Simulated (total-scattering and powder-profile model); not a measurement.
# When intensities mislead: texture in BrCl

BrCl (space group Cmcm, No. 63); a = 7.878 Å, b = 4.928 Å and c = 7.811 Å (computed by DFT). The lines were simulated for Co Kα₁ and Kα₂ radiation, once for crystallites that point in all directions alike and once for a sample with a preferred orientation. Lines that stand closer than their width are drawn as one, and each pattern is scaled to its own strongest.

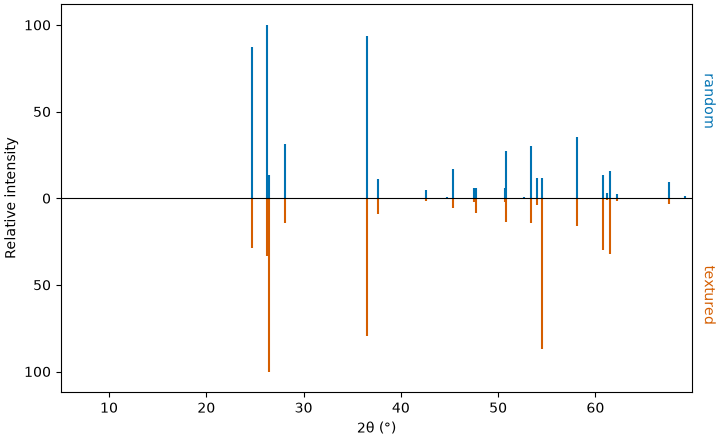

(002) at 26.5° changes most, from 13 % to 100 % of the strongest peak. The texture follows the March–Dollase function with parameter 0.5, under 1: crystallites lie mostly with (001) planes parallel to the sample's surface, as plates do, and reflections of planes near to them gain. Positions don't change, so such a pattern still fits the lattice but not the intensities that the structure alone would give. Whether BrCl takes this structure at room conditions isn't tested here.
